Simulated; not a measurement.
# Eu in Fm-3m, not its usual structure: which magnetic order is lowest, part 2 of 2

Wanted: the moments of Eu in Fm-3m, not its usual structure and the energy of each order that was tried.

Plane-wave spin-polarised DFT; first run at r²SCAN with U = 3 eV on Eu f; each input names its own settings.

So far, largest site moment (μB): step 2 (order 1, typed as ferro +) 7.58.

This is not the structure that Eu takes at ambient pressure and room temperature (bcc); it is a model or a phase of other conditions.

## Step 3: Start 2: antiferro q=(0,0,1/2) +−

Level of this step: r²SCAN with U = 3 eV on Eu f; plane-wave spin-polarised DFT, collinear, default PAW files, self-consistent single point.

Wavevectors q are in fractions of the reciprocal vectors of the first cell as typed.

Now an order with opposed moments, at the same cutoff and smearing.

The cell is doubled to 2 atoms to hold this order.

input.yaml reads:

```yaml
crystal:
  lattice:
    - [0.0, 2.7893026914, 2.7893026914]
    - [2.7893026914, 0.0, 2.7893026914]
    - [5.5786053828, 5.5786053828, 0.0]
  atoms:
    - { symbol: Eu, position: [0.0, 0.0, 0.0], spin: 7.0 }
    - { symbol: Eu, position: [0.0, 0.0, 0.5], spin: -7.0 }
magnetization:
  spin_polarized: true
kpoints:
  mp_grid: { grid: [10, 10, 5] }
hamiltonian:
  xc: r2scan
  hubbard: { sites: [{ species: Eu, l: f, u_eff: 3.0 }] }
scf:
  occupations: { method: fermi_dirac, width: 0.05 }
checkpoint:
  write: ground.run
  compress: false
  write_wavefunctions: false
  write_every: 100000
```

Command:

```
$ dft run input.yaml --threads 2 --pin off --max-ram 5120MiB --backend cpu --events-out ev --progress --plain --runs-dir out
```

Numbers of over 12 decimals in the logs are rounded to 6 here.

What it wrote:

```text
[...]
band count auto-derived: 30, from the close of a first SCF at 29 (N_el = 34.0; filled up to band 17; 29 by the electrons, moments and atoms)
[...]
Crystal: 2 atoms, lattice volume = 86.805 Å³
Basis set: ecut = 500 eV, 2171 PW (Γ), exchange–correlation on 120×120×240 points (64 copies of the dense FFT grid, shifted against one another)
Bands: 29, of which v1, the nominal top of the filled ones, is band 17 counted from 1 (16 counted from 0)
Symmetry: 12 space group operations
[...]
k-points: 58 of 500
[...]
Starting moments: Σ|m| = 14 μB on 2 of 2 sites
Starting magnetic order: antiferromagnet; a translation exchanges its spin sublattices: spin-degenerate at every k-point
[...]
SCF iter   1: F=—  HF=-17552.652716 eV  |F-HF|=—  |Δ(HF+E_count)|=         —  Δρ=2.77e-1 (↑2.77e-1 ↓2.77e-1)  dr2=4.87e0  dr2_τ=5.74e-1  dr2_m=5.99e1  M=0.000 μB ∫|m|=15.303 μB  β_m=1.00  ethr=3.10e-3  ⟨swp⟩=4.1  Hψ=5929  notcnv=0
[...]
SCF iter  18: F=-17560.105815 eV  HF=-17560.105815 eV  |F-HF|=4.28e-8  |Δ(HF+E_count)|=   2.22e-7  Δρ=3.16e-6 (↑3.16e-6 ↓3.16e-6)  dr2=1.29e-8  dr2_τ=6.93e-10  dr2_m=5.79e-9  M=0.000 μB ∫|m|=15.229 μB  ethr=6.06e-11  ⟨swp⟩=4.2  Hψ=5513  notcnv=0
SCF 1, on 29 bands, converged in 18 iterations: F = -17560.105815 eV; the run's SCF on all bands comes behind
[...]
The result of the SCF on 29 bands, without forces or a stress, told ahead of the SCF on all bands, whose result is the run's:
SCF converged after 18 iterations
Magnetization: 0.0000 μB (17.0000 up, 17.0000 down)
Absolute magnetization: 15.2285 μB (∫|ρ↑−ρ↓|, with the PAW one-centre terms)
[...]
Per-site moments (μB) at R_I (Å): [(7.235919, 1.627176), (-7.235919, 1.627176)]
Free energy (F): -17560.105815 eV
[...]
Internal energy: -17560.089898 eV  (E = F + TS)
E sigma→0 (E₀):  -17560.097856 eV
Entropy (-TS):   -0.015917 eV (-7.958 meV/atom)
Fermi energy:    8.777604 eV
[...]
--- Band table (eV; the first three rows and the last of 116) ---
  k-point 0 ↑: bands = [... 13 lower, 7.3113, 7.3113, 7.3433, 7.8807, 9.7267, 10.8274, 10.8274, 11.5682, ... 8 higher]
  k-point 1 ↑: bands = [... 13 lower, 7.3099, 7.3099, 7.3433, 7.5779, 9.8003, 10.8880, 10.8880, 11.2896, ... 8 higher]
  k-point 2 ↑: bands = [... 13 lower, 7.2547, 7.3078, 7.3078, 7.3433, 10.0938, 10.7332, 10.9962, 10.9962, ... 8 higher]
  k-point 57 ↓: bands = [... 13 lower, 7.3212, 7.3693, 8.2461, 8.6364, 9.3025, 9.3872, 9.7714, 10.8364, ... 8 higher]
Of that result alone: this state was not tested for a lower state beside it, because the mixer in use, unlike msr1, does not test its closes by its own steps (another_mixer; see scf.mixing.algorithm and scf.lower_state_search)
Bands: 30, of which v1, the nominal top of the filled ones, is band 17 counted from 1 (16 counted from 0)
[...]
Starting moments: Σ|m| = 14 μB on 2 of 2 sites; this step starts from the density that it was given
iter 1 solved again at ethr=4.79e-8 eV; its pass at ethr=3.10e-3 eV (dr2=1.63e-5 eV) is discarded
[...]
SCF iter   2: F=-17560.105815 eV  HF=-17560.105815 eV  |F-HF|=2.49e-8  |Δ(HF+E_count)|=   2.80e-8  Δρ=2.57e-6 (↑2.57e-6 ↓2.57e-6)  dr2=1.11e-8  dr2_τ=3.47e-10  dr2_m=3.53e-9  M=0.000 μB ∫|m|=15.229 μB  ethr=3.36e-11  ⟨swp⟩=9.9  Hψ=6915  notcnv=0
SCF 2 converged in 2 iterations: F = -17560.105815 eV  dr2 = 1.11e-8
[...]
SCF converged after 20 iterations (18 of them on 29 bands)
Magnetization: 0.0000 μB (17.0000 up, 17.0000 down)
Absolute magnetization: 15.2285 μB (∫|ρ↑−ρ↓|, with the PAW one-centre terms)
[...]
Per-site moments (μB) at R_I (Å): [(7.235928, 1.627176), (-7.235928, 1.627176)]
Free energy (F): -17560.105815 eV
[...]
Internal energy: -17560.089898 eV  (E = F + TS)
E sigma→0 (E₀):  -17560.097856 eV
Entropy (-TS):   -0.015917 eV (-7.959 meV/atom)
Fermi energy:    8.777598 eV
[...]
--- Band table (eV; the first three rows and the last of 116) ---
  k-point 0 ↑: bands = [... 13 lower, 7.3113, 7.3113, 7.3433, 7.8807, 9.7267, 10.8274, 10.8274, 11.5682, ... 9 higher]
  k-point 1 ↑: bands = [... 13 lower, 7.3099, 7.3099, 7.3433, 7.5779, 9.8003, 10.8879, 10.8879, 11.2896, ... 9 higher]
  k-point 2 ↑: bands = [... 13 lower, 7.2547, 7.3078, 7.3078, 7.3433, 10.0938, 10.7332, 10.9962, 10.9962, ... 9 higher]
  k-point 57 ↓: bands = [... 13 lower, 7.3212, 7.3693, 8.2461, 8.6364, 9.3024, 9.3872, 9.7714, 10.8364, ... 9 higher]
Occupation matrices written to <dir>
```

Elapsed: 27 s, on 2 threads of Arm Neoverse V2, shared host; peak memory 0.8 GiB; 53 s of CPU time.

Site moment by atom:

```
atom  site moment (μB)
 Eu1              7.24
 Eu2             -7.24
```

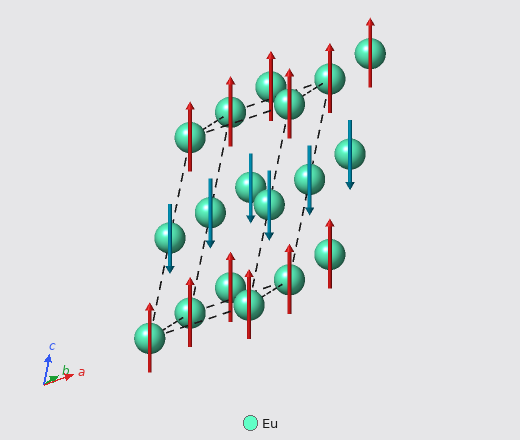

Site moment as arrows, the longest 7.24 μB. Up and down stand for the sign. Arrows give size and sign along the axis of quantisation, drawn up and down the page. The two directions have two colours. 1×2×1 cells are drawn. Some periodic images of atoms are drawn too.

The run ends antiferromagnetic, with moments up to 7.24 μB, 8.59 meV an atom above the first run in free energy.

## Step 4: Start 3: antiferro q=(0,1/2,1/2) +−

The density is converged from the given moments; the state reached depends on that start.

This order needs a doubled cell of 2 atoms.

This run holds the same structure in another cell (b 3.945 → 7.889 Å, c 7.889 → 6.832 Å, α 60.0 → 30.0°, β 60.0 → 54.7°).

input.yaml, the sections that differ from step 3:

```yaml
crystal:
  lattice:
    - [0.0, 2.7893026914, 2.7893026914]
    - [5.5786053828, 0.0, 5.5786053828]
    - [5.5786053828, 2.7893026914, 2.7893026914]
  atoms:
    - { symbol: Eu, position: [0.0, 0.0, 0.0], spin: 7.0 }
    - { symbol: Eu, position: [0.0, 0.5, 0.0], spin: -7.0 }
kpoints:
  mp_grid: { grid: [10, 5, 10] }
# magnetization, hamiltonian, scf, checkpoint: as in step 3
```

What it wrote:

```text
[...]
Crystal: 2 atoms, lattice volume = 86.805 Å³
Basis set: ecut = 500 eV, 2173 PW (Γ), exchange–correlation on 120×240×200 points (64 copies of the dense FFT grid, shifted against one another)
Bands: 29, of which v1, the nominal top of the filled ones, is band 17 counted from 1 (16 counted from 0)
Symmetry: 16 space group operations
[...]
k-points: 63 of 500
[...]
k-point 0 ↑: bands = [... 13 lower, 7.3313, 7.3373, 7.3373, 7.7327, 8.7523, 11.1504, 11.4388, 11.4388, ... 9 higher]
  k-point 1 ↑: bands = [... 13 lower, 7.3218, 7.3277, 7.3371, 7.8609, 8.8650, 10.8251, 11.2328, 11.5345, ... 9 higher]
  k-point 2 ↑: bands = [... 13 lower, 7.3193, 7.3362, 7.3412, 8.1257, 9.0762, 10.2561, 10.7303, 11.6621, ... 9 higher]
  k-point 62 ↓: bands = [... 13 lower, 7.3352, 7.4040, 8.3249, 8.8178, 9.4163, 9.4163, 10.1235, 10.1235, ... 9 higher]
Occupation matrices written to <dir>
[key lines of the parts left out:]
SCF converged after 22 iterations (20 of them on 29 bands)
Magnetization: 0.0000 μB (17.0000 up, 17.0000 down)
Free energy (F): -17559.963220 eV
Fermi energy:    8.860019 eV
```

It took 32 s on 2 threads; peak memory 0.99 GiB.

Site moment by atom:

```
atom  site moment (μB)
 Eu1              7.08
 Eu2             -7.08
```

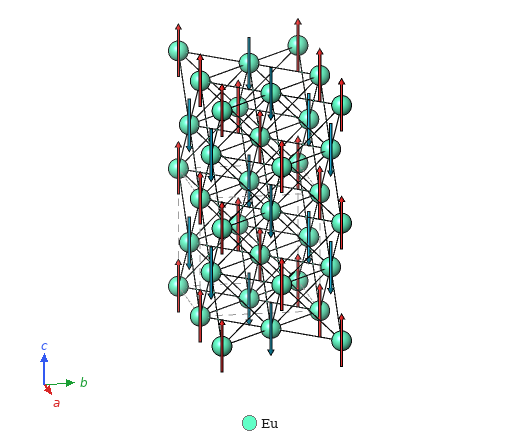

Site moment as arrows, the longest 7.08 μB. Up and down stand for the sign. Arrows give size and sign along the axis of quantisation, drawn up and down the page. The two directions have two colours. 2×1×2 conventional cells are drawn. Some periodic images of atoms are drawn too.

The run ends antiferromagnetic, with moments up to 7.08 μB, 79.9 meV an atom above the first run in free energy.

## Step 5: Ranking

Lowest of the starts tried; no proof of the ground state. Ranking, by row:

```
               typed order        final state  order kept  energy over the lowest (meV an atom)  energy (meV a magnetic atom)  largest moment (μB)  net moment (μB a cell)  atoms
                   ferro +      ferromagnetic         yes                                     0                             0                7.583                   8.202      1
  antiferro q=(0,0,1/2) +-  antiferromagnetic         yes                                 8.588                         8.588                7.236                       0      2
antiferro q=(0,1/2,1/2) +-  antiferromagnetic         yes                                 79.89                         79.89                7.081                       0      2
```

## Step 6: Summary of results

```json
{
 "lowest state found": "ferromagnetic (typed ferro +)",
 "largest site moment in that state": "7.58 μB",
 "net moment a cell in that state": "8.2 μB",
 "next state": "antiferromagnetic, 8.59 meV a magnetic atom higher"
}
```

In words: Of the runs that finished, the ferromagnetic state from the start «ferro +» lies lowest, with moments up to 7.58 μB, 8.6 meV a magnetic atom below the next, an antiferromagnetic state. These are free energies at a smearing of 0.05 eV; extrapolated to zero width the step to the next state is 7.29 meV a magnetic atom.

To bear in mind: Only free energies at a smearing of 0.05 eV are compared; with states at the Fermi level the differences shift at zero width. Only 3 distinct end states were reached, which is no proof of the ground state: further patterns and wavevectors are not in the ranking. The cell is a computed entry of a database, at its computed volume; whether it is the phase that this substance takes at low temperature was not checked, so the results belong to this structure alone. The 4f shell is half filled, so it carries no orbital moment to first order.

[Logs and program files are shortened in this print: banners, set-up blocks, solver, clock and traceback lines can be left out without a mark of their own.]

[Logs are printed without paths, hosts, clocks, repeated set-up lines and the standing remarks that a program may print on its own settings, such as how far it seeks lower states.]

[Hosts, paths, dates, database ids (printed as entryN), source tags and the programs' standing remarks are cut or masked in the printed files.]

[Where a cell is said to come from a database of computed structures, the database is the Materials Project.]
